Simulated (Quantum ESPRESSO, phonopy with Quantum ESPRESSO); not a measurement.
# NaCl (Fm-3m): a volume series of phonon spectra, part 5 of 8

Aim: how the vibrations of NaCl shift with volume, and the expansion that follows.

Measurements to reproduce:
- volume expansion coefficient 121.2 1e-6/K near room temperature (given in “Descriptors for thermal expansion in solids”, 2017, arXiv:1701.03966)
- volume expansion coefficient 119.1 1e-6/K and heat capacity C_P per formula unit 50.54 J/mol/K near room temperature (given in “High-Throughput Prediction of Finite-Temperature Properties using the Quasi-Harmonic Approximation”, 2016, arXiv:1603.06924)

Quantum ESPRESSO 7.5; DFT PBEsol, scalar-relativistic, plane waves, PseudoDojo norm-conserving pseudopotentials.

So far. Step 4 (Self-consistent run): On a basis chosen for the relaxed cell the pressure is 0.001 GPa, small enough for phonons. Step 5 (Zone-centre response): The Born charges sum to zero within 2.2e-4 e; the rest is removed before use. Acoustic frequencies in this log differ from zero by the error of the sum rule, which ph.x does not impose. This version of ph.x has a suspected fault in its gradient-corrected response, so the tensors carry some doubt.

The database entry behind the starting cell differs from later determinations by our own check (an axis about 0.4 % short against later determinations), so it need not match the best structure at ambient conditions.

## Step 6: Forces on a displaced cell

System of this step: NaCl. It takes space group Imm2 (No. 44, orthorhombic). The conventional cell has a = 7.925 Å, b = 11.207 Å, c = 7.925 Å, α = 90.00°, β = 90.00°, γ = 90.00°. Na has 6 Cl at 2.80 Å nearest. Nearest to Na lie 6 Cl at 2.80 Å. Nearest to Na lie 6 Cl at 2.80 to 2.82 Å. Nearest to Na lie 6 Cl at 2.79 to 2.80 Å. Nearest to Cl lie 6 Na at 2.79 to 2.82 Å. Nearest to Cl lie 6 Na at 2.80 Å. Farther neighbours and most contacts between anions are not listed.

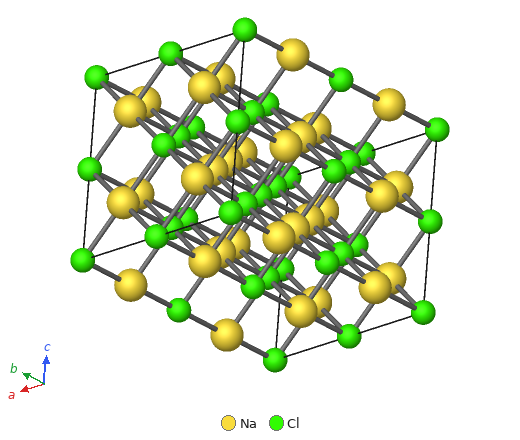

The cell of this step (sodium yellow, chlorine green). Some periodic images of atoms are drawn too.

disp-00002.in reads:

```
 &control
    calculation='scf',
    prefix='x',
    outdir='./tmp',
    pseudo_dir='./pseudo',
    tprnfor=.true.,
    disk_io='none',
 /
 &system
    ibrav=0,
    nat=16,
    ntyp=2,
    ecutwfc=88.0,
    occupations='fixed',
    nbnd=66,
 /
 &electrons
    conv_thr=1.0d-11,
    mixing_beta=0.7,
    electron_maxstep=100,
 /
ATOMIC_SPECIES
 Na     22.9898  Na.upf
 Cl     35.4500  Cl.upf
CELL_PARAMETERS angstrom
     0.000000000    5.603677764    5.603677764
     5.603677764    0.000000000    5.603677764
     5.603677764    5.603677764    0.000000000
ATOMIC_POSITIONS crystal
 Na     0.000000000   0.000000000   0.000000000
 Na     0.500000000   0.000000000   0.000000000
 Na     0.000000000   0.500000000   0.000000000
 Na     0.500000000   0.500000000   0.000000000
 Na     0.000000000   0.000000000   0.500000000
 Na     0.500000000   0.000000000   0.500000000
 Na     0.000000000   0.500000000   0.500000000
 Na     0.500000000   0.500000000   0.500000000
 Cl     0.252523724   0.250000000   0.250000000
 Cl     0.750000000   0.250000000   0.250000000
 Cl     0.250000000   0.750000000   0.250000000
 Cl     0.750000000   0.750000000   0.250000000
 Cl     0.250000000   0.250000000   0.750000000
 Cl     0.750000000   0.250000000   0.750000000
 Cl     0.250000000   0.750000000   0.750000000
 Cl     0.750000000   0.750000000   0.750000000
K_POINTS automatic
 3 3 3 0 0 0
```

Run with:

```console
$ OMP_NUM_THREADS=1 mpirun -n 4 pw.x -nk 4 -in disp-00002.in > disp-00002.out
```

The log of the run:

```text
[banner, memory and clock lines left out]
Program PWSCF v.7.5

     Message from routine setup:
     using ibrav=0 with symmetry is DISCOURAGED, use correct ibrav instead

     G-vector sticks info

     bravais-lattice index     =            0
     lattice parameter (alat)  =      14.9757  a.u.
     unit-cell volume          =    2374.9040 (a.u.)^3
     number of atoms/cell      =           16
     number of atomic types    =            2
     number of electrons       =       128.00
     number of Kohn-Sham states=           66
     kinetic-energy cutoff     =      88.0000  Ry
     charge density cutoff     =     352.0000  Ry
     scf convergence threshold =      1.0E-11
     mixing beta               =       0.7000
     number of iterations used =            8  plain     mixing
     Exchange-correlation= PBESOL
                           (   1   4  10   8   0   0   0)

     celldm(1)=  14.975696  celldm(2)=   0.000000  celldm(3)=   0.000000
     celldm(4)=   0.000000  celldm(5)=   0.000000  celldm(6)=   0.000000

     crystal axes: (cart. coord. in units of alat)
               a(1) = (   0.000000   0.707107   0.707107 )
               a(2) = (   0.707107   0.000000   0.707107 )
               a(3) = (   0.707107   0.707107   0.000000 )

     reciprocal axes: (cart. coord. in units 2 pi/alat)
               b(1) = ( -0.707107  0.707107  0.707107 )
               b(2) = (  0.707107 -0.707107  0.707107 )
               b(3) = (  0.707107  0.707107 -0.707107 )

     PseudoPot. # 1 for Na read from file:
     ./pseudo/Na.upf
     Pseudo is Norm-conserving, Zval =  9.0
     Using radial grid of 2016 points,  4 beta functions with:
                l(1) =   0
                l(2) =   0
                l(3) =   1
                l(4) =   1

     PseudoPot. # 2 for Cl read from file:
     ./pseudo/Cl.upf
     Pseudo is Norm-conserving + core correction, Zval =  7.0
     Using radial grid of 1028 points,  6 beta functions with:
                l(1) =   0
                l(2) =   0
                l(3) =   1
                l(4) =   1
                l(5) =   2
                l(6) =   2

     atomic species   valence    mass     pseudopotential
     Na                9.00    22.98980     Na( 1.00)
     Cl                7.00    35.45000     Cl( 1.00)

      4 Sym. Ops. (no inversion) found ( 2 have fractional translation)

   Cartesian axes

     site n.     atom                  positions (alat units)
         1        Na     tau(   1) = (   0.0000000   0.0000000   0.0000000  )
         2        Na     tau(   2) = (   0.0000000   0.3535534   0.3535534  )
         3        Na     tau(   3) = (   0.3535534   0.0000000   0.3535534  )
         4        Na     tau(   4) = (   0.3535534   0.3535534   0.7071068  )
         5        Na     tau(   5) = (   0.3535534   0.3535534   0.0000000  )
         6        Na     tau(   6) = (   0.3535534   0.7071068   0.3535534  )
         7        Na     tau(   7) = (   0.7071068   0.3535534   0.3535534  )
         8        Na     tau(   8) = (   0.7071068   0.7071068   0.7071068  )
         9        Cl     tau(   9) = (   0.3535534   0.3553379   0.3553379  )
        10        Cl     tau(  10) = (   0.3535534   0.7071068   0.7071068  )
        11        Cl     tau(  11) = (   0.7071068   0.3535534   0.7071068  )
        12        Cl     tau(  12) = (   0.7071068   0.7071068   1.0606602  )
        13        Cl     tau(  13) = (   0.7071068   0.7071068   0.3535534  )
        14        Cl     tau(  14) = (   0.7071068   1.0606602   0.7071068  )
        15        Cl     tau(  15) = (   1.0606602   0.7071068   0.7071068  )
        16        Cl     tau(  16) = (   1.0606602   1.0606602   1.0606602  )

     number of k points=     8
                       cart. coord. in units 2pi/alat
        k(    1) = (   0.0000000   0.0000000   0.0000000), wk =   0.0740741
        k(    2) = (   0.2357023   0.2357023  -0.2357023), wk =   0.2962963
        k(    3) = (   0.4714045   0.0000000  -0.0000000), wk =   0.1481481
        k(    4) = (  -0.0000000  -0.4714045   0.4714045), wk =   0.1481481
        k(    5) = (   0.2357023   0.2357023   0.2357023), wk =   0.2962963
        k(    6) = (  -0.0000000   0.4714045   0.0000000), wk =   0.2962963
        k(    7) = (  -0.4714045  -0.0000000  -0.4714045), wk =   0.5925926
        k(    8) = (   0.0000000   0.4714045   0.4714045), wk =   0.1481481

     Dense  grid:   264859 G-vectors     FFT dimensions: (  90,  90,  90)

     Initial potential from superposition of free atoms

     starting charge     127.9487, renormalised to     128.0000
     Starting wfcs are   72 randomized atomic wfcs

     per-process dynamical memory:   357.1 Mb

     Self-consistent Calculation

     iteration #  1     ecut=    88.00 Ry     beta= 0.70
     Davidson diagonalization with overlap
     ethr =  1.00E-02,  avg # of iterations =  3.0

     Threshold (ethr) on eigenvalues was too large:
     Diagonalizing with lowered threshold

     Davidson diagonalization with overlap
     ethr =  3.13E-04,  avg # of iterations =  2.8

     total energy              =    -993.86557286 Ry
     estimated scf accuracy    <       0.33923411 Ry

     iteration #  2     ecut=    88.00 Ry     beta= 0.70
     Davidson diagonalization with overlap
     ethr =  2.65E-04,  avg # of iterations =  2.0

     total energy              =    -993.96032720 Ry
     estimated scf accuracy    <       0.07367252 Ry

     iteration #  3     ecut=    88.00 Ry     beta= 0.70
     Davidson diagonalization with overlap
     ethr =  5.76E-05,  avg # of iterations =  2.8

     total energy              =    -993.97391201 Ry
     estimated scf accuracy    <       0.00139468 Ry

     iteration #  4     ecut=    88.00 Ry     beta= 0.70
     Davidson diagonalization with overlap
     ethr =  1.09E-06,  avg # of iterations =  3.6

     total energy              =    -993.97413789 Ry
     estimated scf accuracy    <       0.00012695 Ry

     iteration #  5     ecut=    88.00 Ry     beta= 0.70
     Davidson diagonalization with overlap
     ethr =  9.92E-08,  avg # of iterations =  2.0

     total energy              =    -993.97414877 Ry
     estimated scf accuracy    <       0.00001447 Ry

     iteration #  6     ecut=    88.00 Ry     beta= 0.70
     Davidson diagonalization with overlap
     ethr =  1.13E-08,  avg # of iterations =  3.0

     total energy              =    -993.97415556 Ry
     estimated scf accuracy    <       0.00000469 Ry

     iteration #  7     ecut=    88.00 Ry     beta= 0.70
     Davidson diagonalization with overlap
     ethr =  3.67E-09,  avg # of iterations =  2.0

     total energy              =    -993.97415527 Ry
     estimated scf accuracy    <       0.00000117 Ry

     iteration #  8     ecut=    88.00 Ry     beta= 0.70
     Davidson diagonalization with overlap
     ethr =  9.15E-10,  avg # of iterations =  3.1

     total energy              =    -993.97415541 Ry
     estimated scf accuracy    <       0.00000005 Ry

     iteration #  9     ecut=    88.00 Ry     beta= 0.70
     Davidson diagonalization with overlap
     ethr =  4.04E-11,  avg # of iterations =  2.0

     total energy              =    -993.97415543 Ry
     estimated scf accuracy    <          1.8E-09 Ry

     iteration # 10     ecut=    88.00 Ry     beta= 0.70
     Davidson diagonalization with overlap
     ethr =  1.39E-12,  avg # of iterations =  2.9

     total energy              =    -993.97415543 Ry
     estimated scf accuracy    <          1.2E-09 Ry

     iteration # 11     ecut=    88.00 Ry     beta= 0.70
     Davidson diagonalization with overlap
     ethr =  9.15E-13,  avg # of iterations =  2.0

     End of self-consistent calculation

          k = 0.0000 0.0000 0.0000 ( 33079 PWs)   bands (ev):

   -47.4362 -47.4359 -47.4281 -47.4278 -47.4277 -47.4275 -47.4195 -47.4192
   -19.5546 -19.5534 -19.5533 -19.5529 -19.5431 -19.5415 -19.5403 -19.5321
   -19.5312 -19.5305 -19.5286 -19.5285 -19.5280 -19.5241 -19.5229 -19.5225
   -19.5213 -19.5213 -19.5192 -19.5171 -19.5170 -19.5157 -19.5147 -19.5130
   -11.5338 -11.1715 -11.1715 -11.1715 -11.1715 -11.1213 -11.1213 -11.1213
    -0.8748  -0.8748  -0.8748  -0.8748  -0.6037  -0.6037  -0.6037   0.5225
     0.5225   0.5225   0.5226   0.5226   0.5226   0.8721   0.8721   0.8721
     0.8721   0.8721   0.8722   0.8722   0.8723   1.1506   1.1507   1.1507
     6.1586   8.2474

          k = 0.2357 0.2357-0.2357 ( 33075 PWs)   bands (ev):

   -47.4361 -47.4360 -47.4280 -47.4278 -47.4277 -47.4275 -47.4194 -47.4193
   -19.5495 -19.5489 -19.5489 -19.5460 -19.5427 -19.5404 -19.5395 -19.5351
   -19.5321 -19.5302 -19.5286 -19.5281 -19.5278 -19.5276 -19.5253 -19.5248
   -19.5230 -19.5220 -19.5210 -19.5187 -19.5175 -19.5172 -19.5166 -19.5152
   -11.4473 -11.2664 -11.1602 -11.1596 -11.1590 -11.1351 -11.1345 -11.1339
    -0.6712  -0.6701  -0.6690  -0.4762  -0.4755  -0.4747  -0.4628   0.3179
     0.3215   0.3250   0.5138   0.5501   0.5531   0.5563   0.6047   0.6048
     0.6049   0.7791   0.7792   0.7793   0.9385   0.9385   1.0776   1.0776
     6.9925   8.0741

          k = 0.4714 0.0000-0.0000 ( 33084 PWs)   bands (ev):

[...]
7.2722   8.7329

          k =-0.0000-0.4714 0.4714 ( 33124 PWs)   bands (ev):

[...]
8.0143   8.3981

          k = 0.2357 0.2357 0.2357 ( 33075 PWs)   bands (ev):

[...]
6.9926   8.0742

          k =-0.0000 0.4714 0.0000 ( 33084 PWs)   bands (ev):

[...]
7.2722   8.7332

          k =-0.4714-0.0000-0.4714 ( 33124 PWs)   bands (ev):

[...]
8.0143   8.3954

          k = 0.0000 0.4714 0.4714 ( 33124 PWs)   bands (ev):

   -47.4362 -47.4359 -47.4280 -47.4278 -47.4277 -47.4275 -47.4195 -47.4192
   -19.5481 -19.5436 -19.5430 -19.5422 -19.5412 -19.5373 -19.5358 -19.5355
   -19.5340 -19.5327 -19.5327 -19.5313 -19.5309 -19.5288 -19.5256 -19.5253
   -19.5229 -19.5229 -19.5219 -19.5201 -19.5200 -19.5190 -19.5186 -19.5137
   -11.3328 -11.2808 -11.2807 -11.1746 -11.1746 -11.1207 -11.1202 -11.1197
    -0.4003  -0.4000  -0.3878  -0.3874  -0.2486  -0.1938  -0.1936  -0.1462
     0.0063   0.1099   0.1099   0.3630   0.3631   0.5894   0.5895   0.7013
     0.7037   0.7045   0.7553   0.7878   0.7879   0.8298   0.8298   1.0210
     8.0142   8.3982

     highest occupied, lowest unoccupied level (ev):     1.1507    6.1586

!    total energy              =    -993.97415543 Ry
     estimated scf accuracy    <          5.5E-12 Ry

     The total energy is the sum of the following terms:
     one-electron contribution =    -588.30877260 Ry
     hartree contribution      =     328.22325447 Ry
     xc contribution           =    -179.87465185 Ry
     ewald contribution        =    -554.01398544 Ry

     convergence has been achieved in  11 iterations

     Forces acting on atoms (cartesian axes, Ry/au):

     atom    1 type  1   force =     0.00000109   -0.00001623   -0.00001623
     atom    2 type  1   force =     0.00000137    0.00004005    0.00004005
     atom    3 type  1   force =    -0.00000000    0.00031068    0.00004095
     atom    4 type  1   force =    -0.00000000    0.00003896    0.00034382
     atom    5 type  1   force =     0.00000000    0.00004095    0.00031068
     atom    6 type  1   force =    -0.00000000    0.00034382    0.00003896
     atom    7 type  1   force =    -0.00000137    0.00004005    0.00004005
     atom    8 type  1   force =    -0.00000109   -0.00001623   -0.00001623
     atom    9 type  2   force =    -0.00000000   -0.00131031   -0.00131031
     atom   10 type  2   force =     0.00000000    0.00033225    0.00033225
     atom   11 type  2   force =     0.00019202   -0.00002872    0.00014017
     atom   12 type  2   force =    -0.00019202    0.00014017   -0.00002872
     atom   13 type  2   force =     0.00019202    0.00014017   -0.00002872
     atom   14 type  2   force =    -0.00019202   -0.00002872    0.00014017
     atom   15 type  2   force =    -0.00000000   -0.00005184   -0.00005184
     atom   16 type  2   force =    -0.00000000    0.00002493    0.00002493

     Total force =     0.002082     Total SCF correction =     0.000006
     Message from routine punch:
     Nothing written, as per user request (disk_io='none')
```

The job ended after 1.9 min (4 MPI ranks of Arm Neoverse V2, shared host; 7.6 min of CPU time).

At this level the gap is 5.01 eV on the k-mesh of the self-consistent run, which can miss the band edges.

## Step 7: A displaced supercell

One atom (for the harmonic constants) or a pair of atoms (for the cubic ones) is moved by a few hundredths of an ångström; the forces on all atoms give a column of force constants. The threshold is tight because the forces are small.

disp-00001.in, as its differences from disp-00002.in of step 6:

```diff
@@ -29,3 +29,3 @@
 ATOMIC_POSITIONS crystal
- Na     0.000000000   0.000000000   0.000000000
+ Na     0.002523724   0.000000000   0.000000000
  Na     0.500000000   0.000000000   0.000000000
@@ -37,3 +37,3 @@
  Na     0.500000000   0.500000000   0.500000000
- Cl     0.252523724   0.250000000   0.250000000
+ Cl     0.250000000   0.250000000   0.250000000
  Cl     0.750000000   0.250000000   0.250000000
```

Run with:

```console
$ OMP_NUM_THREADS=1 mpirun -n 4 pw.x -nk 4 -in disp-00001.in > disp-00001.out
```

The log of the run:

```text
[banner, memory and clock lines left out]
Program PWSCF v.7.5

     Message from routine setup:
     using ibrav=0 with symmetry is DISCOURAGED, use correct ibrav instead

     G-vector sticks info

     bravais-lattice index     =            0
     lattice parameter (alat)  =      14.9757  a.u.
     unit-cell volume          =    2374.9040 (a.u.)^3
     number of atoms/cell      =           16
     number of atomic types    =            2
     number of electrons       =       128.00
[...]
atom    1 type  1   force =     0.00000000   -0.00135387   -0.00135387
     atom    2 type  1   force =    -0.00000000    0.00028750    0.00028750
     atom    3 type  1   force =     0.00021786   -0.00000330    0.00006959
[...]
atom   15 type  2   force =     0.00000202    0.00005449    0.00005449
     atom   16 type  2   force =     0.00000049   -0.00000174   -0.00000174

     Total force =     0.002155     Total SCF correction =     0.000001
     Message from routine punch:
     Nothing written, as per user request (disk_io='none')
[key lines of the parts left out:]
!    total energy              =    -993.97415219 Ry
convergence has been achieved in  12 iterations
```

It took 2 min on 4 MPI ranks.

## Step 8: Phonons, V/V0 1

This step: DFT PBEsol, scalar-relativistic, plane waves, PseudoDojo norm-conserving pseudopotentials (phonopy with Quantum ESPRESSO 4.10.0 / 7.5).

Elapsed: 2 min, on 8 threads; 16 min of CPU time.

Numbers from this step:

- point group: m-3m
- highest frequency: 259 cm⁻¹
- Debye temperature from the second moment: 290 K
- lowest frequency on the path: 0 cm⁻¹
- zero-point energy: 0.05576 eV/cell
- Γ frequencies: 0, 0, 0, 172.6, 172.6, 172.6 cm⁻¹ (negative: imaginary)

Phonopy, LO-TO term from ph.x's tensors. The phonon branches at the labelled points (cm⁻¹):

```csv
point,branch 1,branch 2,branch 3,branch 4,branch 5,branch 6
Γ,0,0,0,173,173,259
X,92,92,143,183,183,193
U,101,130,132,172,189,194
jump to K,101,130,132,172,189,194
Γ,0,0,0,173,173,259
L,115,115,154,154,171,228
W,120,120,133,168,192,192
X,92,92,143,183,183,193
```

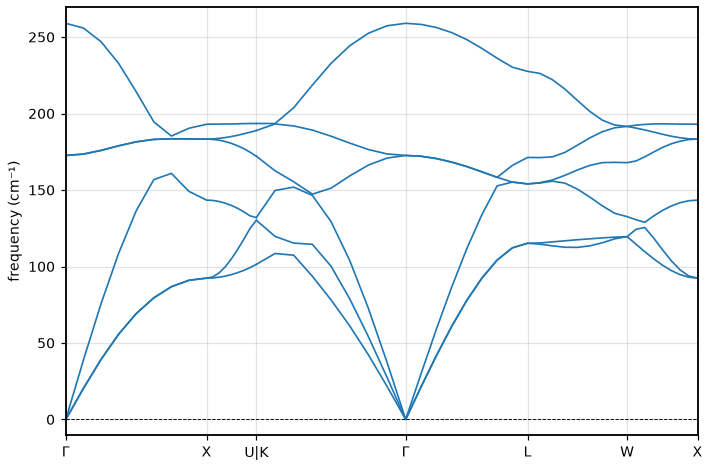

Phonon branches along the path.

Harmonic. Thermo, by row:

```csv
T (K),F_vib (meV/atom),S (J/mol-atom/K),C_V (J/mol-atom/K)
0,27.88,0,0
50,27.48,3.003,7.459
100,23.73,11.58,17.06
150,15.65,19.34,20.87
200,3.95,25.59,22.51
250,-10.68,30.71,23.34
300,-27.74,35.02,23.81
350,-46.86,38.71,24.1
400,-67.78,41.94,24.3
450,-90.27,44.81,24.43
500,-114.2,47.39,24.52
550,-139.3,49.73,24.6
600,-165.7,51.87,24.65
650,-193.1,53.85,24.69
700,-221.5,55.68,24.73
750,-250.8,57.39,24.75
800,-280.9,58.98,24.78
850,-311.9,60.49,24.8
900,-343.6,61.91,24.81
950,-376,63.25,24.82
1000,-409.1,64.52,24.84
```

The modes has structure finer than the step of the table below, so its rows give means over 20 cm⁻¹, whole bins alone (the curve runs from -10 to 276 cm⁻¹). Peaks (cm⁻¹: height): Cl 116.0: 0.0531, 143.0: 0.0299; Na 94.4: 0.0123, 184.3: 0.0451.

Phonopy on the run's constants, 17x17x17 mesh, Gaussian sigma 2.0 cm⁻¹. The modes by wavenumber; means over each step; values in 1/cm⁻¹/cell:

```csv
wavenumber (cm⁻¹),Cl,Na
0,1.9e-5,1.1e-5
20,3.0e-4,1.9e-4
40,0.00144,8.5e-4
60,0.00423,0.00220
80,0.0112,0.00501
100,0.0303,0.0107
120,0.0340,0.00671
140,0.0211,0.0125
160,0.0180,0.0284
180,0.0197,0.0406
200,0.00466,0.0224
220,0.00214,0.0134
240,0.00230,0.00596
260,5.5e-4,9.5e-4
```

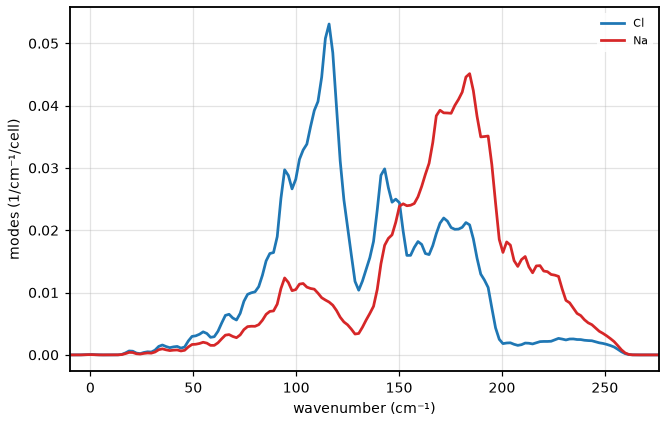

Modes against wavenumber.

No LO-TO term. Modes at Γ, with each element's share of the kinetic energy:

```csv
mode,frequency (cm⁻¹),symmetry,Na %,Cl %
1,0.0,T1u,39,61
2,0.0,T1u,39,61
3,0.0,T1u,39,61
4,172.6,T1u,61,39
5,172.6,T1u,61,39
6,172.6,T1u,61,39
```

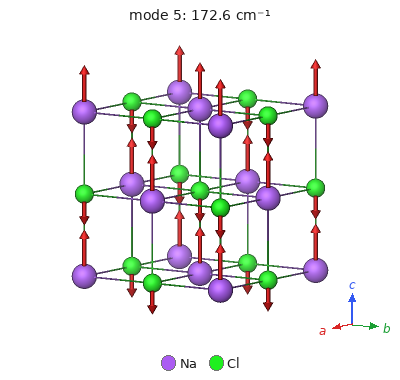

Displacement patterns of mode 5 at Γ; arrows are exaggerated. Some periodic images of atoms are drawn too.

No mode is imaginary beyond numerical noise along the path.

The time given is that of the 2 pw.x runs on displaced cells behind this step.

(Part 5 of 8 ends here.)

[Logs are printed without paths, hosts, clocks, repeated set-up lines and the standing remarks that a program may print on its own settings, such as how far it seeks lower states.]

[Hosts, paths, dates, database ids (printed as entryN), source tags and the programs' standing remarks are cut or masked in the printed files.]

[A step with changed settings may run another functional than the one named; its input shows which.]

[Of the runs on displaced cells, only some may be shown.]
